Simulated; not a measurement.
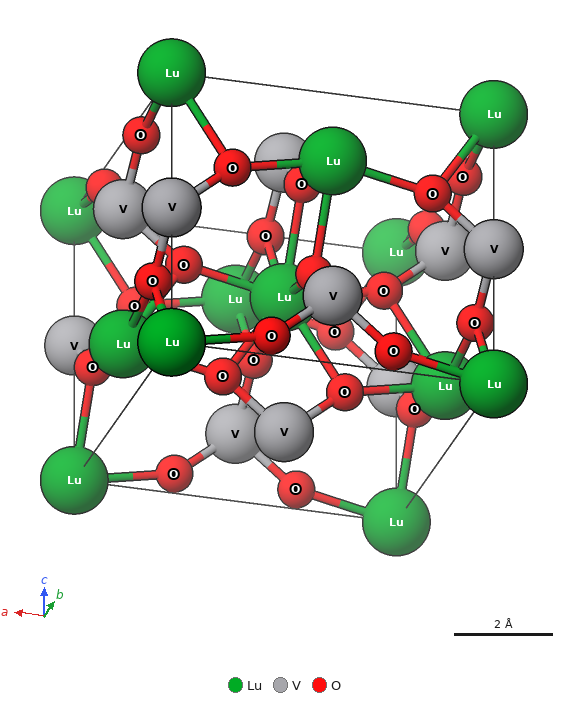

**Figure 1.** The input geometry (ball-and-stick view of the cell 2 times as large as that of the calculation, set on its symmetry axes, seen at an oblique angle). An atom can appear more than once, as a periodic image.

# Geometry relaxation of LuVO4

System: LuVO4 (12 atoms in the cell).
Method: DFT PBEsol, scalar-relativistic, plane waves, PAW, no spin polarisation.

The structure derives from an entry of the Crystallography Open Database.

Input file:
```yaml
crystal:
  lattice:
    - [-3.4402696838, 3.4402696838, 3.0501083769]
    - [3.4402696838, -3.4402696838, 3.0501083769]
    - [3.4402696838, 3.4402696838, -3.0501083769]
  atoms:
    - { symbol: Lu, position: [0.75, 0.25, 0.5] }
    - { symbol: Lu, position: [0.0, 0.0, 0.0] }
    - { symbol: V, position: [0.5, 0.5, 0.0] }
    - { symbol: V, position: [0.25, 0.75, 0.5] }
    - { symbol: O, position: [0.5121165071, 0.3228627282, 0.1892537789] }
    - { symbol: O, position: [0.0728627282, 0.3836089494, 0.3107462211] }
    - { symbol: O, position: [0.1336089494, 0.3228627282, 0.8107462211] }
    - { symbol: O, position: [0.0728627282, 0.7621165071, 0.6892537789] }
    - { symbol: O, position: [0.2378834929, 0.9271372718, 0.3107462211] }
    - { symbol: O, position: [0.6771372718, 0.4878834929, 0.8107462211] }
    - { symbol: O, position: [0.6163910506, 0.9271372718, 0.6892537789] }
    - { symbol: O, position: [0.6771372718, 0.8663910506, 0.1892537789] }
basis:
  ecutwfc: 420
kpoints:
  mp_grid: { grid: [4, 4, 4] }
hamiltonian:
  xc: pbesol
scf:
  occupations: { method: gaussian, width: 0.1 }
output:
  forces: true
  stress: true
  eigenvalues: true
relax:
  adjacent_minimum: "off"
  f_tol: 0.05
  max_steps: 60
  cell: { stress_tol: 0.3, p_target: 8.0 }
```

Command:
```bash
dft run input.yaml --threads 8 --pin off --max-ram 22528MiB --backend cpu --events-out ev --progress --plain --runs-dir out
```

The program's output:
```
Engine: dft, x86_64-unknown-linux-gnu
Pseudopotentials: kind: paw
Pseudopotential: Lu, paw, valence charge 25, recommended cutoff 420 eV (normal), Lu.paw
Pseudopotential: V, paw, valence charge 13, recommended cutoff 420 eV (normal), V.paw
Pseudopotential: O, paw, valence charge 6, recommended cutoff 420 eV (normal), O.paw
Functional definition: PBEsol
  exchange = pbesol_x
  correlation = pbesol_c
Crystal: 12 atoms, lattice volume = 144.398 Å³
Basis set: ecut = 420 eV, 2839 PW (Γ), exchange–correlation on 80×80×80 points (8 copies of the dense FFT grid, shifted against one another)
Bands: 75, of which v1, the nominal top of the filled ones, is band 62 counted from 1 (61 counted from 0)
Symmetry: 16 space group operations
Space group: I41/amd (ITA 141), of the structure as read, at distance tolerance 5.2e-5 Å
k-points: 13 of 64
Non-local potential: Lu, projectors of the file, l = 0: 3, l = 1: 2, l = 2: 2, l = 3: 3
Non-local potential: V, projectors of the file, l = 0: 3, l = 1: 2, l = 2: 3, l = 3: 1
Non-local potential: O, projectors of the file, l = 0: 2, l = 1: 2, l = 2: 1
PAW form: soft (Blöchl's): semilocal exchange-correlation on the pseudo side does not see the compensation charge
PAW frozen core: Lu, regenerated for the run's functional, and the local potential with it (the file was generated under x = pbe(κ = 0.804, μ = 0.2195149727645171), c = pbe(β = 0.06672455060314922))
PAW frozen core: V, regenerated for the run's functional, and the local potential with it (the file was generated under x = pbe(κ = 0.804, μ = 0.2195149727645171), c = pbe(β = 0.06672455060314922))
PAW frozen core: O, regenerated for the run's functional, and the local potential with it (the file was generated under x = pbe(κ = 0.804, μ = 0.2195149727645171), c = pbe(β = 0.06672455060314922))
PAW one-centre angular grid: Lu, 590 points (default); XC on 64 Gauss nodes
PAW one-centre angular grid: V, 590 points (default); XC on 64 Gauss nodes
PAW one-centre angular grid: O, 110 points (default); XC on 64 Gauss nodes
Initial density: superposition of atomic densities (neutral atoms: chi_scale 0, normalization atom), corrected by the library's trained network
Initial wavefunctions: pseudopotential atomic-orbital guess
Functional: x = pbesol(κ = 0.804, μ = 0.12345679012345678), c = pbesol(β = 0.046)
SCF iter   1: F=—  HF=-39496.217000 eV  |F-HF|=—  |Δ(HF+E_count)|=         —  Δρ=1.58e-2  dr2=2.78e-1  ethr=1.77e-3  ⟨swp⟩=6.4  Hψ=4288  notcnv=0
preconditioner: auto → Resta (q_TF=auto, 2.660 Å⁻¹)  ε∞=7.7  [insulator: Δε(μ)=2.850 eV  Ē_g=12.139 eV  σ=0.100 eV  W_gap=1.00  n_scr=46 (ndim 8)  ℏωp=31.5 eV  f_vac=0.102  D(μ)=0.00/eV (n_scr^D=0)  ε∞_Penn≈7.7]
SCF iter   2: F=—  HF=-39496.147682 eV  |F-HF|=—  |Δ(HF+E_count)|=   6.93e-2  Δρ=7.38e-3  dr2=8.60e-2  ethr=2.24e-4  ⟨swp⟩=2.4  Hψ=2000  notcnv=0  defer=111
SCF iter   3: F=—  HF=-39496.138502 eV  |F-HF|=—  |Δ(HF+E_count)|=   9.18e-3  Δρ=3.31e-3  dr2=1.59e-2  ethr=6.93e-5  ⟨swp⟩=2.0  Hψ=1639  notcnv=0  defer=111
SCF iter   4: F=—  HF=-39496.136996 eV  |F-HF|=—  |Δ(HF+E_count)|=   1.51e-3  Δρ=1.52e-3  dr2=3.08e-3  ethr=1.28e-5  ⟨swp⟩=2.0  Hψ=1087  notcnv=0  defer=111
SCF iter   5: F=—  HF=-39496.136995 eV  |F-HF|=—  |Δ(HF+E_count)|=   1.07e-6  Δρ=5.37e-4  dr2=4.37e-4  ethr=2.49e-6  ⟨swp⟩=2.0  Hψ=1629  notcnv=0  defer=111
SCF iter   6: F=—  HF=-39496.136859 eV  |F-HF|=—  |Δ(HF+E_count)|=   1.36e-4  Δρ=1.82e-4  dr2=4.90e-5  ethr=3.52e-7  ⟨swp⟩=2.0  Hψ=1530  notcnv=0  defer=111
SCF iter   7: F=—  HF=-39496.136889 eV  |F-HF|=—  |Δ(HF+E_count)|=   3.02e-5  Δρ=4.44e-5  dr2=3.10e-6  ethr=3.96e-8  ⟨swp⟩=2.0  Hψ=1650  notcnv=0  defer=111
SCF iter   8: F=—  HF=-39496.136890 eV  |F-HF|=—  |Δ(HF+E_count)|=   6.37e-7  Δρ=2.37e-5  dr2=1.12e-6  ethr=2.50e-9  ⟨swp⟩=3.0  Hψ=2121  notcnv=0  defer=111
SCF iter   9: F=-39496.136890 eV  HF=-39496.136890 eV  |F-HF|=3.15e-8  |Δ(HF+E_count)|=   7.41e-8  Δρ=5.62e-6  dr2=5.47e-8  ethr=8.06e-11  ⟨swp⟩=12.8  Hψ=7195  notcnv=0
SCF 1 converged in 9 iterations: F = -39496.136890 eV  dr2 = 5.47e-8
  greatest PAW one-centre occupation: 1.000 electrons in one spin orbital (limit 2), on the V atom at site 3 (counted from 0), in its partial waves of l = 0
relax step   1: F+E_penalty+E_count = -39496.13688999 eV  Δ(F+E_penalty+E_count) = +0.000e0 eV  max|allowed force component| = 8.640e-3 eV/Å  Δτ_max = 0.0000 Å  P = +8.037 GPa  Ω = 144.398 Å³  (9 SCF iters, dr2 threshold 1.00e-7 eV, accepted)
Initial density: handed on by an earlier stage of this run
Initial wavefunctions: pseudopotential atomic-orbital guess (no wavefunctions were taken with the density)
iter 1 solved again at ethr=2.94e-7 eV; its pass at ethr=3.10e-3 eV (dr2=3.64e-4 eV) is discarded
SCF iter   1: F=—  HF=-39496.136884 eV  |F-HF|=—  |Δ(HF+E_count)|=         —  Δρ=7.98e-6  dr2=8.15e-8  ethr=2.94e-7  ⟨swp⟩=4.1  Hψ=7746  notcnv=0
eigensolver tolerance schedule: the retry pair's looser diagonalisation over-reported the residual by 4466.83 of it (diagonalisation noise at 0.73 of the residual, at the tolerance the schedule requests for it); recorded, not acted on — ethr = c·dr2/N_el stays at c = 1.0e-1
preconditioner: auto → Resta (q_TF=auto, 2.660 Å⁻¹)  ε∞=7.7  [insulator: Δε(μ)=2.964 eV  Ē_g=12.131 eV  σ=0.100 eV  W_gap=1.00  n_scr=46 (ndim 8)  ℏωp=31.5 eV  f_vac=0.096  D(μ)=0.00/eV (n_scr^D=0)  ε∞_Penn≈7.7]
SCF iter   2: F=—  HF=-39496.136890 eV  |F-HF|=—  |Δ(HF+E_count)|=   6.16e-6  Δρ=6.27e-6  dr2=5.11e-8  ethr=6.57e-11  ⟨swp⟩=4.2  Hψ=3183  notcnv=0
SCF iter   3: F=—  HF=-39496.136890 eV  |F-HF|=—  |Δ(HF+E_count)|=   1.05e-8  Δρ=2.05e-6  dr2=9.29e-9  ethr=4.12e-11  ⟨swp⟩=2.7  Hψ=1912  notcnv=0
SCF iter   4: F=-39496.136890 eV  HF=-39496.136890 eV  |F-HF|=3.06e-10  |Δ(HF+E_count)|=   1.80e-9  Δρ=1.16e-6  dr2=3.56e-9  ethr=3.48e-12  ⟨swp⟩=8.9  Hψ=5386  notcnv=0
SCF 2 converged in 4 iterations: F = -39496.136890 eV  dr2 = 3.56e-9
relax step   2: F+E_penalty+E_count = -39496.13689002 eV  Δ(F+E_penalty+E_count) = -3.383e-8 eV  max|allowed force component| = 8.645e-3 eV/Å  Δτ_max = 0.0000 Å  P = +8.037 GPa  Ω = 144.398 Å³  stress off target by 3.75e-2 GPa  SCF on the basis re-selected at this cell (its energy is not comparable with the rows above)  (4 SCF iters)
```

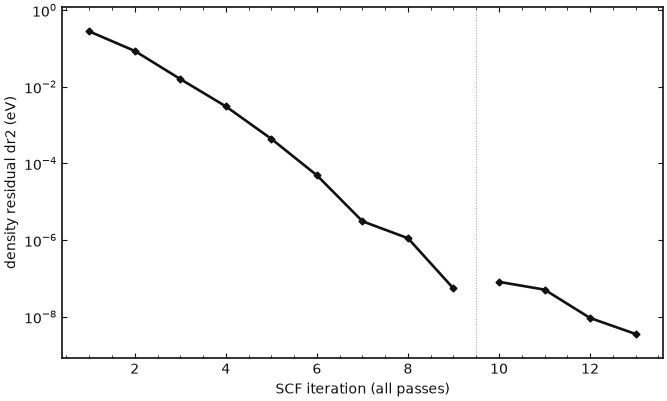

**Figure 2.** Convergence of the self-consistent field: density residual dr2 against the SCF iteration. The dotted lines part the SCF passes of the relaxation: geometry steps, rejected trials and re-solves on a re-selected basis. The passes take 9 and 4 iterations.

```
basis re-selected at this cell: Δ(F+E_penalty+E_count) = -3.383e-8 eV, ΔP = -0.000 GPa vs the last step (what re-selecting the basis moved, of the pressure what is left beyond the Pulay correction that the steps carried, after the strain that the cell walked since its last selection, with what the two solves' SCF thresholds leave and, on support functions, any second-order correction that the steps lacked; it is no measure of the basis error at this ecutwfc). This SCF's stress stands 3.75e-2 GPa from its target on what of the cell is left free (relax.cell.stress_tol is 3.00e-1 GPa) and its largest allowed force component is 8.65e-3 eV/Å (relax.f_tol is 5.00e-2 eV/Å): within both
SCF converged after 4 iterations
Free energy (F): -39496.136890 eV
Harris-Foulkes:  -39496.136890 eV  (|F-HF|=3.06e-10)
Internal energy: -39496.136890 eV  (E = F + TS)
E sigma→0 (E₀):  -39496.136890 eV
Fermi energy:    10.075400 eV
--- Per-component energies (eV) ---
  E_band       = -531.076980
  E_kinetic    = 2921.670531
  E_local      = -19677.834056  (includes V_loc(G=0)·N_el)
  E_nonlocal   = 1452.990003
  E_hartree    = 8171.300897
  E_xc         = -1278.665875
  E_vxc        = -1597.748020  (∫ρ·V_xc dr)
  E_paw        = -17897.623249  (= ΣΔE_a)
  E_vpaw       = 27.217838  (= ΣTr[D̂ρ^β])
  E_aug_tail   = 0.020344  (compensation charges beyond the density's cutoff)
  E_ewald      = -13190.961482
  E_core_change = 2.965997  (= ΣΔE_core)
  E_smearing   = -0.000000  (= −TS)
  E_closure    = 0.000000  (closes the sum)
  Σ components = -39496.136890   (vs F -39496.136890, Δ=0.00e0)
--- Forces (eV/Å), atoms counted from 1 ---
  atom   1  Lu     0.00000000     0.00000000     0.00000000
  atom   2  Lu    -0.00000000     0.00000000     0.00000000
  atom   3  V      0.00000000    -0.00000000     0.00000000
  atom   4  V     -0.00000000    -0.00000000     0.00000000
  atom   5  O     -0.00000000     0.00864548    -0.00431090
  atom   6  O     -0.00864548    -0.00000000    -0.00431090
  atom   7  O     -0.00000000    -0.00864548    -0.00431090
  atom   8  O      0.00864548     0.00000000    -0.00431090
  atom   9  O      0.00000000    -0.00864548     0.00431090
  atom  10  O     -0.00864548    -0.00000000     0.00431090
  atom  11  O     -0.00000000     0.00864548     0.00431090
  atom  12  O      0.00864548     0.00000000     0.00431090
  max |Σ_I F_I| component: 1.21e-17 eV/Å
--- Stress (GPa, compression-positive) ---
        8.037530       0.000000       0.000000
        0.000000       8.037530       0.000000
        0.000000       0.000000       8.035249
  P = ⅓ Tr σ = 8.0368 GPa (80.368 kbar)
--- Band table (eV; the first three rows and the last of 13) ---
  k-point 0: bands = ["-54.6293", "-54.6282", "-44.0486", "-44.0397", "-28.8955", "-28.8952", "-28.6774", "-28.6774", "-28.6691", "-28.6691", "-15.1501", "-15.1501", "-15.0203", "-14.9726", "-14.8834", "-14.8834", "-8.5579", "-7.5389", "-7.3151", "-7.2152", "-7.2152", "-7.0699", "-7.0419", "-7.0419", "3.7484", "4.4431", "4.5712", "4.6756", "4.9589", "4.9589", "5.3073", "5.4174", "5.4174", "5.7757", "5.7896", "5.7896", "6.0209", "6.6847", "6.7402", "6.7410", "6.9993", "6.9993", "7.0997", "7.0997", "7.1580", "7.1677", "7.1677", "7.2654", "7.2768", "7.3981", "7.4012", "7.4012", "7.4452", "7.5749", "7.5749", "7.6600", "8.2310", "8.3391", "8.3391", "8.4556", "8.4556", "8.5936", "11.5572", "12.2366", "12.5855", "12.6167", "12.9437", "14.1821", "14.2069", "14.2069", "14.8139", "14.8139", "15.0176", "16.7288", "16.7288"]
  k-point 1: bands = ["-54.6292", "-54.6284", "-44.0473", "-44.0410", "-28.8955", "-28.8953", "-28.6762", "-28.6761", "-28.6703", "-28.6703", "-15.1527", "-15.1162", "-15.0349", "-14.9710", "-14.9285", "-14.8664", "-8.3450", "-7.5202", "-7.4062", "-7.2703", "-7.2543", "-7.2471", "-7.0591", "-6.9223", "3.9598", "4.5128", "4.6003", "4.7149", "4.9352", "5.0381", "5.1814", "5.2542", "5.3560", "5.5368", "5.8008", "6.1855", "6.2340", "6.5366", "6.7474", "6.8517", "6.8835", "6.9754", "7.0699", "7.1124", "7.1153", "7.1561", "7.2227", "7.2836", "7.3548", "7.3595", "7.3659", "7.4923", "7.5602", "7.6057", "7.6861", "7.7215", "8.0615", "8.1647", "8.1753", "8.2280", "8.4409", "8.5207", "11.8473", "12.2679", "12.4793", "12.6874", "13.0817", "13.8928", "13.9365", "14.1410", "14.2583", "14.5192", "15.7218", "16.8287", "16.9324"]
  k-point 2: bands = ["-54.6288", "-54.6288", "-44.0441", "-44.0441", "-28.8954", "-28.8954", "-28.6733", "-28.6733", "-28.6732", "-28.6732", "-15.1166", "-15.1166", "-15.0279", "-15.0279", "-14.8953", "-14.8953", "-7.8327", "-7.8327", "-7.3917", "-7.3917", "-7.3800", "-7.3800", "-6.9220", "-6.9220", "4.4673", "4.4673", "4.6030", "4.6030", "4.8194", "4.8194", "5.1787", "5.1787", "5.6597", "5.6597", "5.9566", "5.9566", "6.3703", "6.3703", "6.8473", "6.8473", "6.9367", "6.9367", "7.0482", "7.0482", "7.1052", "7.1052", "7.2822", "7.2822", "7.3616", "7.3616", "7.4300", "7.4300", "7.6839", "7.6839", "7.7566", "7.7566", "8.0083", "8.0083", "8.0166", "8.0166", "8.4212", "8.4212", "12.2938", "12.2938", "12.5139", "12.5139", "13.5164", "13.5164", "13.6691", "13.6691", "14.0807", "14.0807", "16.9000", "16.9000", "17.1113"]
  k-point 12: bands = ["-54.6288", "-54.6288", "-44.0441", "-44.0441", "-28.8954", "-28.8954", "-28.6787", "-28.6787", "-28.6679", "-28.6679", "-15.1673", "-15.1673", "-14.9988", "-14.9988", "-14.8685", "-14.8685", "-8.0353", "-8.0353", "-7.2217", "-7.2217", "-7.1591", "-7.1591", "-7.1015", "-7.1015", "4.3972", "4.3972", "4.6484", "4.6484", "4.7601", "4.7601", "5.7338", "5.7338", "5.8458", "5.8458", "5.9794", "5.9794", "6.2263", "6.2263", "6.6608", "6.6608", "6.8551", "6.8551", "6.9626", "6.9626", "7.0472", "7.0472", "7.3030", "7.3030", "7.3049", "7.3049", "7.3359", "7.3359", "7.5132", "7.5132", "7.5156", "7.5156", "7.9211", "7.9211", "8.1700", "8.1700", "8.2374", "8.2374", "12.3537", "12.3537", "12.7056", "12.7056", "13.5686", "13.5686", "13.9735", "13.9735", "14.7507", "14.7507", "16.7518", "16.7518", "16.7639"]
--- Relaxed structure (1 steps of the walk, 1 accepted, 1 SCFs on fresh bases) ---
  F+E_penalty+E_count = -39496.13689002 eV   max|allowed force component| = 8.645e-3 eV/Å   (the final SCF, on the basis selected at the relaxed cell)
  cell:  # Å, volume = 144.3977 Å³
    - [-3.4402696838, 3.4402696838, 3.0501083769]
    - [3.4402696838, -3.4402696838, 3.0501083769]
    - [3.4402696838, 3.4402696838, -3.0501083769]
  atoms:
    - { symbol: Lu, position: [0.7499999999999999, 0.24999999999999997, 0.5] }
    - { symbol: Lu, position: [0.0, 0.0, 0.0] }
    - { symbol: V, position: [0.4999999999999999, 0.4999999999999999, 0.0] }
    - { symbol: V, position: [0.24999999999999997, 0.7499999999999999, 0.5] }
    - { symbol: O, position: [0.5121165071, 0.322862728225, 0.189253778875] }
    - { symbol: O, position: [0.07286272822500002, 0.38360894935, 0.310746221125] }
    - { symbol: O, position: [0.1336089493500001, 0.32286272822500006, 0.810746221125] }
    - { symbol: O, position: [0.07286272822499996, 0.7621165071, 0.6892537788749998] }
    - { symbol: O, position: [0.2378834928999999, 0.9271372717749998, 0.31074622112499994] }
    - { symbol: O, position: [0.677137271775, 0.4878834928999999, 0.810746221125] }
    - { symbol: O, position: [0.6163910506499999, 0.9271372717749997, 0.689253778875] }
    - { symbol: O, position: [0.6771372717749997, 0.8663910506499997, 0.189253778875] }
```

Trajectory as extended XYZ (Å, eV, eV/Å), 2 frames, from step=1 to step=2:
```
12
Lattice="-3.4403 3.4403 3.0501 3.4403 -3.4403 3.0501 3.4403 3.4403 -3.0501" Properties=species:S:1:pos:R:3:forces:R:3 step=1 energy=-39496.13689 pressure_GPa=8.04
Lu    0.0000    3.4403    1.5251    0.0000   0.0000   0.0000
Lu    0.0000    0.0000    0.0000    0.0000   0.0000   0.0000
V     0.0000    0.0000    3.0501    0.0000   0.0000   0.0000
V     3.4403    0.0000    1.5251    0.0000   0.0000   0.0000
O     0.0000    1.3022    1.9695    0.0000   0.0086  -0.0043
O     2.1381    0.0000    0.4445   -0.0086   0.0000  -0.0043
O     3.4403    2.1381   -1.0806    0.0000  -0.0086  -0.0043
O     4.7424    0.0000    0.4445    0.0086   0.0000  -0.0043
O     3.4403   -1.3022    2.6056    0.0000  -0.0086   0.0043
O     2.1381    3.4403    1.0806   -0.0086   0.0000   0.0043
O     3.4403    1.3022    2.6056    0.0000   0.0086   0.0043
O     1.3022    0.0000    4.1307    0.0086   0.0000   0.0043
12
Lattice="-3.4403 3.4403 3.0501 3.4403 -3.4403 3.0501 3.4403 3.4403 -3.0501" Properties=species:S:1:pos:R:3:forces:R:3 step=2 energy=-39496.13689 pressure_GPa=8.04
Lu    0.0000    3.4403    1.5251    0.0000   0.0000   0.0000
Lu    0.0000    0.0000    0.0000    0.0000   0.0000   0.0000
V     0.0000    0.0000    3.0501    0.0000   0.0000   0.0000
V     3.4403    0.0000    1.5251    0.0000   0.0000   0.0000
O     0.0000    1.3022    1.9695    0.0000   0.0086  -0.0043
O     2.1381    0.0000    0.4445   -0.0086   0.0000  -0.0043
O     3.4403    2.1381   -1.0806    0.0000  -0.0086  -0.0043
O     4.7424    0.0000    0.4445    0.0086   0.0000  -0.0043
O     3.4403   -1.3022    2.6056    0.0000  -0.0086   0.0043
O     2.1381    3.4403    1.0806   -0.0086   0.0000   0.0043
O     3.4403    1.3022    2.6056    0.0000   0.0086   0.0043
O     1.3022    0.0000    4.1307    0.0086   0.0000   0.0043
```

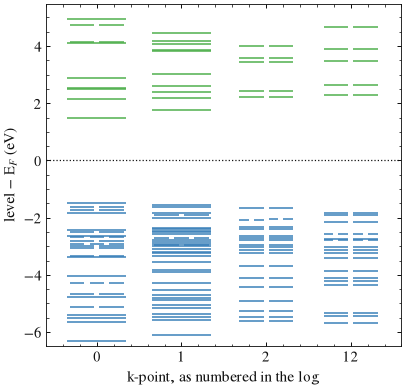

**Figure 3.** Kohn–Sham levels near the Fermi level (dotted) at the few k-points that the log prints; levels within 0.02 eV of each other stand side by side. Among these points the highest filled and lowest empty levels are 2.96 eV apart, which is the gap on the mesh.

Key numbers:

| quantity | value |
| --- | --- |
| outcome | converged |
| space group (tolerance 0.01 Å) | I4₁/amd (141) |
| electrons treated | 124 |
| free energy | −39496.1369 eV |
| Fermi energy | 10.075 eV |
| gap on the k-point mesh | 2.96 eV |
| pressure | 8.04 GPa |
| final volume | 144.40 Å³ |
| largest force (length of the vector) at the end | 0.010 eV/Å |
| final cell | a = 5.742 Å, b = 5.742 Å, c = 5.742 Å, α = 106.39°, β = 106.39°, γ = 115.83° |
| hardware | 8 threads of AMD EPYC (Zen 5), 32 GiB of memory available, shared host |
| wall time | 1.6 s (CPU time 10 s) |
| peak memory | 0.91 GiB |

Notes:

The cell was relaxed to the target pressure of the input; what is minimised is then the enthalpy E + pV.
